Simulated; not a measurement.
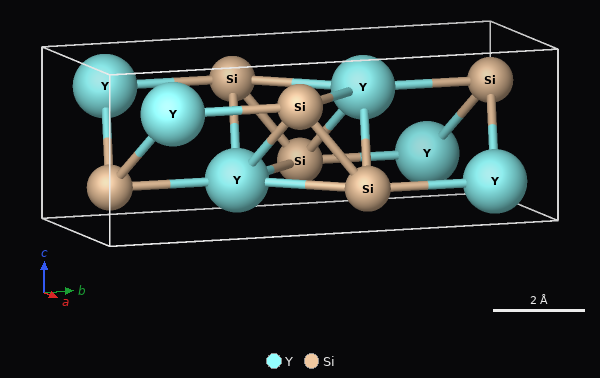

Figure 1. The starting structure (ball-and-stick view of the cell 2 times as large as that of the calculation, set on its symmetry axes, seen slightly off an axis). Near neighbours in the crystal (not all of them lie inside the picture): Y has 7 Si at 2.96 to 3.13 Å; Si has 2 Si at 2.49 Å and 7 Y at 2.96 to 3.13 Å.

## Run report: YSi, geometry relaxation

- system: YSi (Cmcm, 4 atoms in the cell)
- method: DFT PBEsol, scalar-relativistic, plane waves, PAW, no spin polarisation

The structure derives from a Materials Project entry. It belongs to a series of runs on one base structure; here: the database's cell, atoms relaxed.

**The input**
```yaml
crystal:
  lattice:
    - [2.1432990152, -5.2837738283, 0.0]
    - [2.1432990152, 5.2837738283, 0.0]
    - [0.0, 0.0, 3.83365494]
  atoms:
    - { symbol: "Y", position: [0.14062782, 0.85937218, 0.25] }
    - { symbol: "Y", position: [0.85937218, 0.14062782, 0.75] }
    - { symbol: Si, position: [0.42447612, 0.57552388, 0.25] }
    - { symbol: Si, position: [0.57552388, 0.42447612, 0.75] }
basis:
  ecutwfc: 420
kpoints:
  mp_grid: { grid: [10, 10, 12] }
hamiltonian:
  xc: pbesol
scf:
  occupations: { method: gaussian, width: 0.1 }
output:
  forces: true
  stress: true
  eigenvalues: true
relax:
  adjacent_minimum: "off"
  f_tol: 0.01
  max_steps: 40
```

Run on 1 thread of Intel Xeon @ 2.50GHz (Skylake/Cascade Lake), 189 GiB of memory available, shared host.

Launched with:
```bash
dft run input.yaml --threads 1 --pin off --max-ram 2560MiB --backend cpu --events-out ev --progress --plain --runs-dir out
```

**Log**
```
Warning: output.stress: scf.convergence.dr2_threshold = 1e-7 eV (the SCF's general default) is looser than the 4e-10 eV advised for a printed stress (1e-10 eV for each atom of the cell: 4). What an SCF threshold leaves in a stress goes as its square root, and in the free energy as the threshold itself, and one threshold admits the most on a small cell: of the crystals measured, under no hybrid functional and no lock of the moments, on runs that ended without the residual-converged pass, on stresses that held no estimate of that error, the worst erred by over 100 MPa in a component at 1e-7 eV an atom and by under 5 at 1e-10. Every solve of this run answers to scf.convergence.dr2_threshold, and the tensor of one is reported: a single SCF on the reported geometry and on this run's grids (its basis.xc_grid and basis.ecutrho_ratio typed), with scf.convergence.dr2_threshold at 4e-10 eV or tighter, prints it and tightens no other solve. Else set scf.convergence.dr2_threshold to 4e-10 eV or tighter. The threshold is an SCF's pass mark: one that does not reach it within its budget of iterations ends unconverged, or closes short of it on a stop that the run arms, and scf.convergence.dr2_threshold's page says what that costs each kind of run
Engine: dft, x86_64-unknown-linux-gnu
Pseudopotentials: kind: paw
Pseudopotential: Y, paw, valence charge 11, recommended cutoff 420 eV (normal), Y.paw
Pseudopotential: Si, paw, valence charge 4, recommended cutoff 420 eV (normal), Si.paw
Functional definition: PBEsol
  exchange = pbesol_x
  correlation = pbesol_c
Crystal: 4 atoms, lattice volume = 86.830 Å³
Basis set: ecut = 420 eV, 1711 PW (Γ), exchange–correlation on 80×80×54 points (8 copies of the dense FFT grid, shifted against one another)
Bands: 19, of which v1, the nominal top of the filled ones, is band 15 counted from 1 (14 counted from 0)
Symmetry: 8 space group operations
Space group: Cmcm (ITA 63), of the structure as read, at distance tolerance 4.4e-5 Å
k-points: 217 of 1200
Non-local potential: Y, projectors of the file, l = 0: 3, l = 1: 2, l = 2: 2, l = 3: 1
Non-local potential: Si, projectors of the file, l = 0: 2, l = 1: 2, l = 2: 2
PAW form: soft (Blöchl's): semilocal exchange-correlation on the pseudo side does not see the compensation charge
PAW frozen core: Y, regenerated for the run's functional, and the local potential with it (the file was generated under x = pbe(κ = 0.804, μ = 0.2195149727645171), c = pbe(β = 0.06672455060314922))
PAW frozen core: Si, regenerated for the run's functional, and the local potential with it (the file was generated under x = pbe(κ = 0.804, μ = 0.2195149727645171), c = pbe(β = 0.06672455060314922))
PAW one-centre angular grid: Y, 590 points (default); XC on 64 Gauss nodes
PAW one-centre angular grid: Si, 110 points (default); XC on 64 Gauss nodes
Initial density: superposition of atomic densities (neutral atoms: chi_scale 0, normalization atom), corrected by the library's trained network
Initial wavefunctions: pseudopotential atomic-orbital guess
Functional: x = pbesol(κ = 0.804, μ = 0.12345679012345678), c = pbesol(β = 0.046)
SCF iter   1: F=—  HF=-8836.831700 eV  |F-HF|=—  |Δ(HF+E_count)|=         —  Δρ=2.92e-3  dr2=1.28e-2  ethr=1.77e-3  ⟨swp⟩=5.4  Hψ=20955  notcnv=0
preconditioner: auto → Kerker (q_TF=auto, 2.285 Å⁻¹)  [metal: Δε(μ)=0.002 eV  Ē_g=5.537 eV  σ=0.100 eV  W_gap=0.01  n_scr=20 (ndim 8)  ℏωp=14.9 eV  f_vac=0.000  D(μ)=2.46/eV (n_scr^D=12)]
SCF iter   2: F=—  HF=-8836.828928 eV  |F-HF|=—  |Δ(HF+E_count)|=   2.77e-3  Δρ=1.68e-3  dr2=4.31e-3  ethr=4.27e-5  ⟨swp⟩=1.7  Hψ=7538  notcnv=0
SCF iter   3: F=—  HF=-8836.828168 eV  |F-HF|=—  |Δ(HF+E_count)|=   7.60e-4  Δρ=2.45e-4  dr2=1.18e-4  ethr=1.44e-5  ⟨swp⟩=2.0  Hψ=5333  notcnv=0
SCF iter   4: F=—  HF=-8836.828137 eV  |F-HF|=—  |Δ(HF+E_count)|=   3.09e-5  Δρ=6.83e-5  dr2=6.76e-6  ethr=3.94e-7  ⟨swp⟩=2.3  Hψ=5821  notcnv=0
iter 5 did not close the SCF: its close was put off for the readings that it lacked (scf_convergence_deferred on its scf_iter line)
SCF iter   5: F=-8836.828136 eV  HF=-8836.828136 eV  |F-HF|=4.52e-8  |Δ(HF+E_count)|=   1.25e-6  Δρ=1.55e-5  dr2=2.22e-7  ethr=2.25e-8  ⟨swp⟩=2.2  Hψ=5657  notcnv=0
SCF iter   6: F=-8836.828136 eV  HF=-8836.828136 eV  |F-HF|=2.46e-9  |Δ(HF+E_count)|=   1.08e-8  Δρ=2.72e-6  dr2=6.54e-9  ethr=7.39e-10  ⟨swp⟩=3.0  Hψ=14998  notcnv=0
SCF 1 converged in 6 iterations: F = -8836.828136 eV  dr2 = 6.54e-9
  greatest PAW one-centre occupation: 0.992 electrons in one spin orbital (limit 2), on the Y atom at site 1 (counted from 0), in its partial waves of l = 0
relax step   1: F+E_penalty+E_count = -8836.82813591 eV  Δ(F+E_penalty+E_count) = +0.000e0 eV  max|allowed force component| = 6.394e-2 eV/Å  Δτ_max = 0.0000 Å  (6 SCF iters, dr2 threshold 2.50e-6 eV, accepted)
Initial density: handed on by an earlier stage of this run
Initial wavefunctions: those handed on with the density
iter 1 solved again at ethr=1.68e-5 eV; its pass at ethr=3.10e-3 eV (dr2=5.05e-3 eV) is discarded
SCF iter   1: F=—  HF=-8836.829285 eV  |F-HF|=—  |Δ(HF+E_count)|=         —  Δρ=1.14e-3  dr2=5.02e-3  ethr=1.68e-5  ⟨swp⟩=1.3  Hψ=14290  notcnv=0  defer=12
preconditioner: auto → Kerker (q_TF=auto, 2.285 Å⁻¹)  [metal: Δε(μ)=0.008 eV  Ē_g=5.558 eV  σ=0.100 eV  W_gap=0.05  n_scr=20 (ndim 8)  ℏωp=14.9 eV  f_vac=0.000  D(μ)=2.48/eV (n_scr^D=12)]
SCF iter   2: F=—  HF=-8836.828511 eV  |F-HF|=—  |Δ(HF+E_count)|=   7.74e-4  Δρ=7.19e-4  dr2=2.14e-3  ethr=1.67e-5  ⟨swp⟩=1.0  Hψ=4111  notcnv=0  defer=12
SCF iter   3: F=—  HF=-8836.827955 eV  |F-HF|=—  |Δ(HF+E_count)|=   5.56e-4  Δρ=1.03e-4  dr2=7.31e-6  ethr=7.13e-6  ⟨swp⟩=2.0  Hψ=5369  notcnv=0  defer=12
SCF iter   4: F=—  HF=-8836.827953 eV  |F-HF|=—  |Δ(HF+E_count)|=   1.77e-6  Δρ=2.12e-5  dr2=1.28e-6  ethr=2.44e-8  ⟨swp⟩=2.0  Hψ=6374  notcnv=0  defer=12
SCF iter   5: F=-8836.827953 eV  HF=-8836.827953 eV  |F-HF|=1.36e-8  |Δ(HF+E_count)|=   3.05e-7  Δρ=3.38e-6  dr2=2.42e-8  ethr=8.52e-10  ⟨swp⟩=6.3  Hψ=19295  notcnv=0
SCF 2 converged in 5 iterations: F = -8836.827953 eV  dr2 = 2.42e-8
relax step   2: F+E_penalty+E_count = -8836.82795296 eV  Δ(F+E_penalty+E_count) = +1.829e-4 eV  max|allowed force component| = 9.740e-2 eV/Å  Δτ_max = 0.0177 Å  (5 SCF iters, dr2 threshold 2.56e-7 eV, rejected (line search))
SCF iter   1: F=—  HF=-8836.829440 eV  |F-HF|=—  |Δ(HF+E_count)|=         —  Δρ=1.14e-3  dr2=5.01e-3  ethr=1.67e-4  ⟨swp⟩=2.0  Hψ=9596  notcnv=0  defer=12
preconditioner: auto → Kerker (q_TF=auto, 2.285 Å⁻¹)  [metal: Δε(μ)=0.001 eV  Ē_g=5.551 eV  σ=0.100 eV  W_gap=0.01  n_scr=20 (ndim 8)  ℏωp=14.9 eV  f_vac=0.000  D(μ)=2.44/eV (n_scr^D=12)]
SCF iter   2: F=—  HF=-8836.828691 eV  |F-HF|=—  |Δ(HF+E_count)|=   7.49e-4  Δρ=7.13e-4  dr2=2.10e-3  ethr=1.67e-5  ⟨swp⟩=1.0  Hψ=5859  notcnv=0  defer=12
SCF iter   3: F=—  HF=-8836.828140 eV  |F-HF|=—  |Δ(HF+E_count)|=   5.51e-4  Δρ=9.48e-5  dr2=6.30e-6  ethr=7.00e-6  ⟨swp⟩=2.0  Hψ=5358  notcnv=0  defer=12
SCF iter   4: F=—  HF=-8836.828136 eV  |F-HF|=—  |Δ(HF+E_count)|=   3.96e-6  Δρ=1.86e-5  dr2=7.31e-7  ethr=2.10e-8  ⟨swp⟩=2.2  Hψ=6349  notcnv=0  defer=12
SCF iter   5: F=-8836.828136 eV  HF=-8836.828136 eV  |F-HF|=1.13e-10  |Δ(HF+E_count)|=   1.68e-7  Δρ=2.90e-6  dr2=5.78e-9  ethr=3.33e-10  ⟨swp⟩=6.5  Hψ=19405  notcnv=0
SCF 3 converged in 5 iterations: F = -8836.828136 eV  dr2 = 5.78e-9
relax step   3: F+E_penalty+E_count = -8836.82813591 eV  Δ(F+E_penalty+E_count) = -1.875e-9 eV  max|allowed force component| = 6.396e-2 eV/Å  Δτ_max = 0.0000 Å  (5 SCF iters, accepted)
SCF iter   1: F=—  HF=-8836.829266 eV  |F-HF|=—  |Δ(HF+E_count)|=         —  Δρ=1.15e-3  dr2=5.05e-3  ethr=1.67e-4  ⟨swp⟩=2.0  Hψ=9590  notcnv=0  defer=12
SCF iter   2: F=—  HF=-8836.828510 eV  |F-HF|=—  |Δ(HF+E_count)|=   7.57e-4  Δρ=7.15e-4  dr2=2.12e-3  ethr=1.68e-5  ⟨swp⟩=1.0  Hψ=5859  notcnv=0  defer=12
SCF iter   3: F=—  HF=-8836.827958 eV  |F-HF|=—  |Δ(HF+E_count)|=   5.52e-4  Δρ=9.45e-5  dr2=6.00e-6  ethr=7.05e-6  ⟨swp⟩=2.0  Hψ=5363  notcnv=0  defer=12
SCF iter   4: F=—  HF=-8836.827955 eV  |F-HF|=—  |Δ(HF+E_count)|=   2.43e-6  Δρ=1.93e-5  dr2=7.81e-7  ethr=8.52e-10  ⟨swp⟩=7.7  Hψ=20973  notcnv=0
SCF iter   5: F=-8836.827955 eV  HF=-8836.827955 eV  |F-HF|=2.73e-10  |Δ(HF+E_count)|=   1.91e-7  Δρ=3.06e-6  dr2=6.31e-9  ethr=8.52e-10  ⟨swp⟩=4.0  Hψ=13124  notcnv=0
SCF 4 converged in 5 iterations: F = -8836.827955 eV  dr2 = 6.31e-9
relax step   4: F+E_penalty+E_count = -8836.82795521 eV  Δ(F+E_penalty+E_count) = +1.807e-4 eV  max|allowed force component| = 9.742e-2 eV/Å  Δτ_max = 0.0177 Å  (5 SCF iters, dr2 threshold 2.56e-7 eV, rejected (line search))
SCF iter   1: F=—  HF=-8836.829470 eV  |F-HF|=—  |Δ(HF+E_count)|=         —  Δρ=6.90e-4  dr2=1.96e-3  ethr=4.86e-5  ⟨swp⟩=2.0  Hψ=9535  notcnv=0  defer=11
preconditioner: auto → Kerker (q_TF=auto, 2.285 Å⁻¹)  [metal: Δε(μ)=0.002 eV  Ē_g=5.549 eV  σ=0.100 eV  W_gap=0.01  n_scr=20 (ndim 8)  ℏωp=14.9 eV  f_vac=0.000  D(μ)=2.43/eV (n_scr^D=12)]
SCF iter   2: F=—  HF=-8836.829172 eV  |F-HF|=—  |Δ(HF+E_count)|=   2.98e-4  Δρ=4.31e-4  dr2=8.19e-4  ethr=6.54e-6  ⟨swp⟩=1.0  Hψ=5859  notcnv=0  defer=11
SCF iter   3: F=—  HF=-8836.828958 eV  |F-HF|=—  |Δ(HF+E_count)|=   2.13e-4  Δρ=5.73e-5  dr2=2.50e-6  ethr=2.73e-6  ⟨swp⟩=2.0  Hψ=5362  notcnv=0  defer=11
SCF iter   4: F=—  HF=-8836.828956 eV  |F-HF|=—  |Δ(HF+E_count)|=   2.58e-6  Δρ=1.13e-5  dr2=2.79e-7  ethr=3.33e-10  ⟨swp⟩=7.3  Hψ=20511  notcnv=0
SCF iter   5: F=-8836.828955 eV  HF=-8836.828955 eV  |F-HF|=1.49e-10  |Δ(HF+E_count)|=   6.92e-8  Δρ=1.79e-6  dr2=2.39e-9  ethr=3.33e-10  ⟨swp⟩=4.0  Hψ=13122  notcnv=0
SCF 5 converged in 5 iterations: F = -8836.828955 eV  dr2 = 2.39e-9
relax step   5: F+E_penalty+E_count = -8836.82895550 eV  Δ(F+E_penalty+E_count) = -8.196e-4 eV  max|allowed force component| = 2.142e-2 eV/Å  Δτ_max = 0.0077 Å  (5 SCF iters, accepted)
SCF iter   1: F=—  HF=-8836.829007 eV  |F-HF|=—  |Δ(HF+E_count)|=         —  Δρ=8.24e-5  dr2=2.27e-5  ethr=2.60e-6  ⟨swp⟩=2.2  Hψ=8579  notcnv=0
preconditioner: auto → Kerker (q_TF=auto, 2.285 Å⁻¹)  [metal: Δε(μ)=0.005 eV  Ē_g=5.549 eV  σ=0.100 eV  W_gap=0.03  n_scr=20 (ndim 8)  ℏωp=14.9 eV  f_vac=0.000  D(μ)=2.44/eV (n_scr^D=12)]
SCF iter   2: F=—  HF=-8836.829001 eV  |F-HF|=—  |Δ(HF+E_count)|=   5.60e-6  Δρ=5.16e-5  dr2=9.02e-6  ethr=7.57e-8  ⟨swp⟩=1.1  Hψ=5938  notcnv=0
SCF iter   3: F=-8836.828999 eV  HF=-8836.828999 eV  |F-HF|=2.76e-8  |Δ(HF+E_count)|=   2.12e-6  Δρ=6.32e-6  dr2=5.08e-8  ethr=3.33e-10  ⟨swp⟩=4.9  Hψ=20433  notcnv=0
SCF 6 converged in 3 iterations: F = -8836.828999 eV  dr2 = 5.08e-8
relax step   6: F+E_penalty+E_count = -8836.82899927 eV  Δ(F+E_penalty+E_count) = -4.377e-5 eV  max|allowed force component| = 1.865e-4 eV/Å  Δτ_max = 0.0020 Å  (3 SCF iters, accepted)
```

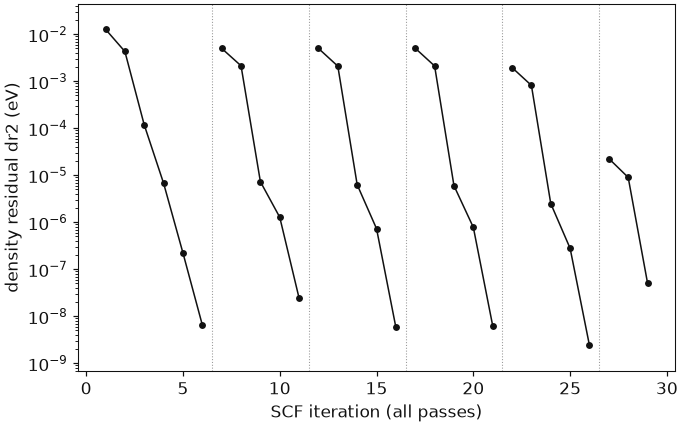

Figure 2. Convergence of the self-consistent field: density residual dr2 against the SCF iteration. The dotted lines part the SCF passes of the relaxation: geometry steps, rejected trials and re-solves on a re-selected basis. The 6 passes take 3 to 6 iterations each, 29 in all.

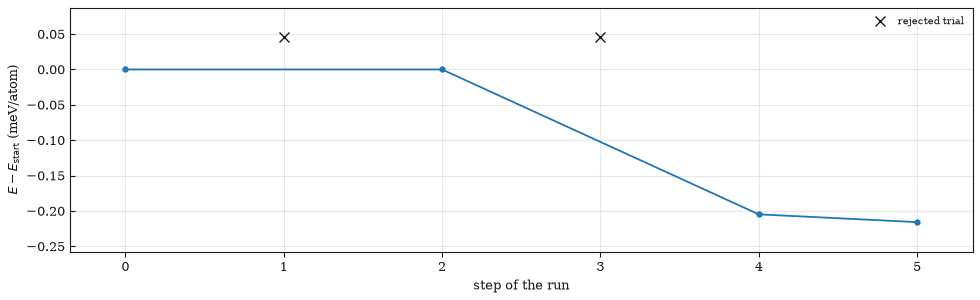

Figure 3. Progress of the relaxation, step by step (the first geometry is step 0 here and step 1 in the log). Over 5 geometry steps the energy falls by 0.2 meV per atom. The largest force component goes from 0.064 to 0.00019 eV/Å. The line search rejected the trial steps at points 1, 3 (counted from 0) and went back. The largest moves, 0.007 Å, are those of Y1, Y2, Si3 and Si4. By element the largest moves are Y 0.007 Å, Si 0.007 Å. The lattice vectors keep their values. Among the contacts that change: Si3–Si4 2.494 → 2.504 Å. The space group stays Cmcm (No. 63). (Atoms are counted from 1 in the order of the input.)

```
SCF converged after 3 iterations
Free energy (F): -8836.828999 eV
Harris-Foulkes:  -8836.828999 eV  (|F-HF|=2.76e-8)
Internal energy: -8836.816803 eV  (E = F + TS)
E sigma→0 (E₀):  -8836.822901 eV
Entropy (-TS):   -0.012197 eV (-3.049 meV/atom)
Fermi energy:    10.347605 eV
--- Per-component energies (eV) ---
  E_band       = -175.895638
  E_kinetic    = 693.685287
  E_local      = -1192.046071  (includes V_loc(G=0)·N_el)
  E_nonlocal   = 153.808102
  E_hartree    = 388.084993
  E_xc         = -455.557518
  E_vxc        = -493.692913  (∫ρ·V_xc dr)
  E_paw        = -6544.475174  (= ΣΔE_a)
  E_vpaw       = -113.822761  (= ΣTr[D̂ρ^β])
  E_aug_tail   = 0.000016  (compensation charges beyond the density's cutoff)
  E_ewald      = -1880.677105
  E_core_change = 0.360667  (= ΣΔE_core)
  E_smearing   = -0.012197  (= −TS)
  E_closure    = -0.000000  (closes the sum)
  Σ components = -8836.828999   (vs F -8836.828999, Δ=0.00e0)
--- Forces (eV/Å), atoms counted from 1 ---
  atom   1  Y      0.00000000    -0.00007823     0.00000000
  atom   2  Y      0.00000000     0.00007823     0.00000000
  atom   3  Si     0.00000000    -0.00018654     0.00000000
  atom   4  Si     0.00000000     0.00018654     0.00000000
  max |Σ_I F_I| component: 0.00e0 eV/Å
--- Stress (GPa, compression-positive) ---
       -2.897181       0.000000       0.000000
        0.000000      -2.842346       0.000000
        0.000000       0.000000      -2.333587
  P = ⅓ Tr σ = -2.6910 GPa (-26.910 kbar)
--- Band table (eV; the first three rows and the last of 217) ---
  k-point 0: bands = ["-31.7630", "-31.7025", "-12.0488", "-11.8593", "-11.7947", "-11.7870", "-11.6323", "-11.6174", "0.0119", "4.3944", "7.5604", "8.0395", "8.7614", "9.1059", "10.5578", "11.1038", "12.1120", "12.9238", "12.9546"]
  k-point 1: bands = ["-31.7613", "-31.7029", "-12.0407", "-11.8565", "-11.8045", "-11.7867", "-11.6382", "-11.6338", "0.0860", "4.4234", "7.6232", "8.0276", "8.0306", "9.7205", "10.5144", "10.7542", "11.9819", "12.9478", "13.0278"]
  k-point 2: bands = ["-31.7565", "-31.7040", "-12.0172", "-11.8486", "-11.8308", "-11.7860", "-11.6788", "-11.6559", "0.3053", "4.4652", "7.1725", "7.7986", "8.0100", "10.1115", "10.2960", "10.3021", "11.7473", "12.5544", "12.9591"]
  k-point 216: bands = ["-31.7226", "-31.7226", "-12.0590", "-12.0590", "-11.8004", "-11.8004", "-11.6613", "-11.6613", "2.6725", "2.6725", "6.5166", "6.5166", "8.7058", "8.7058", "10.3013", "10.3013", "11.9319", "11.9319", "12.4188"]
--- Relaxed structure (6 steps of the walk, 4 accepted, 0 SCFs on fresh bases) ---
  F+E_penalty+E_count = -8836.82899927 eV   max|allowed force component| = 1.865e-4 eV/Å
  atoms:
    - { symbol: Y, position: [0.1399286447296625, 0.8600713552703375, 0.24999999999999997] }
    - { symbol: Y, position: [0.8600713552703375, 0.1399286447296625, 0.7499999999999999] }
    - { symbol: Si, position: [0.42378486712660646, 0.5762151328733935, 0.24999999999999997] }
    - { symbol: Si, position: [0.5762151328733935, 0.42378486712660646, 0.7499999999999999] }
```

**Trajectory as extended XYZ (Å, eV, eV/Å), 6 frames, from step=1 to step=6**
```
4
Lattice="2.1433 -5.2838 0.0000 2.1433 5.2838 0.0000 0.0000 0.0000 3.8337" Properties=species:S:1:pos:R:3:forces:R:3 step=1 energy=-8836.82814
Y     2.1433    3.7977    0.9584    0.0000   0.0540   0.0000
Y     2.1433   -3.7977    2.8752    0.0000  -0.0540   0.0000
Si    2.1433    0.7981    0.9584    0.0000   0.0639   0.0000
Si    2.1433   -0.7981    2.8752    0.0000  -0.0639   0.0000
4
Lattice="2.1433 -5.2838 0.0000 2.1433 5.2838 0.0000 0.0000 0.0000 3.8337" Properties=species:S:1:pos:R:3:forces:R:3 step=2 energy=-8836.82795 accepted=F
Y     2.1433    3.8154    0.9584    0.0000  -0.0974   0.0000
Y     2.1433   -3.8154    2.8752    0.0000   0.0974   0.0000
Si    2.1433    0.8041    0.9584    0.0000   0.0331   0.0000
Si    2.1433   -0.8041    2.8752    0.0000  -0.0331   0.0000
4
Lattice="2.1433 -5.2838 0.0000 2.1433 5.2838 0.0000 0.0000 0.0000 3.8337" Properties=species:S:1:pos:R:3:forces:R:3 step=3 energy=-8836.82814
Y     2.1433    3.7977    0.9584    0.0000   0.0540   0.0000
Y     2.1433   -3.7977    2.8752    0.0000  -0.0540   0.0000
Si    2.1433    0.7981    0.9584    0.0000   0.0640   0.0000
Si    2.1433   -0.7981    2.8752    0.0000  -0.0640   0.0000
4
Lattice="2.1433 -5.2838 0.0000 2.1433 5.2838 0.0000 0.0000 0.0000 3.8337" Properties=species:S:1:pos:R:3:forces:R:3 step=4 energy=-8836.82796 accepted=F
Y     2.1433    3.8153    0.9584    0.0000  -0.0974   0.0000
Y     2.1433   -3.8153    2.8752    0.0000   0.0974   0.0000
Si    2.1433    0.8041    0.9584    0.0000   0.0331   0.0000
Si    2.1433   -0.8041    2.8752    0.0000  -0.0331   0.0000
4
Lattice="2.1433 -5.2838 0.0000 2.1433 5.2838 0.0000 0.0000 0.0000 3.8337" Properties=species:S:1:pos:R:3:forces:R:3 step=5 energy=-8836.82896
Y     2.1433    3.8053    0.9584    0.0000  -0.0063   0.0000
Y     2.1433   -3.8053    2.8752    0.0000   0.0063   0.0000
Si    2.1433    0.8034    0.9584    0.0000   0.0214   0.0000
Si    2.1433   -0.8034    2.8752    0.0000  -0.0214   0.0000
4
Lattice="2.1433 -5.2838 0.0000 2.1433 5.2838 0.0000 0.0000 0.0000 3.8337" Properties=species:S:1:pos:R:3:forces:R:3 step=6 energy=-8836.82900
Y     2.1433    3.8051    0.9584    0.0000  -0.0001   0.0000
Y     2.1433   -3.8051    2.8752    0.0000   0.0001   0.0000
Si    2.1433    0.8054    0.9584    0.0000  -0.0002   0.0000
Si    2.1433   -0.8054    2.8752    0.0000   0.0002   0.0000
```

**Summary**

```csv
quantity,value
outcome,converged
space group (tolerance 0.01 Å),Cmcm (63)
electrons treated,30
free energy,−8836.8290 eV
Fermi energy,10.348 eV
gap on the k-point mesh,none (metallic)
pressure,−2.69 GPa
final volume,86.83 Å³
largest force (length of the vector) at the end,under 0.001 eV/Å
final cell,"a = 5.702 Å, b = 5.702 Å, c = 3.834 Å, α = 90.00°, β = 90.00°, γ = 135.84°"
wall time,4.2 min
peak memory,0.6 GiB
```

**Notes**

The program warns: the SCF threshold is looser than advised for the printed stress.
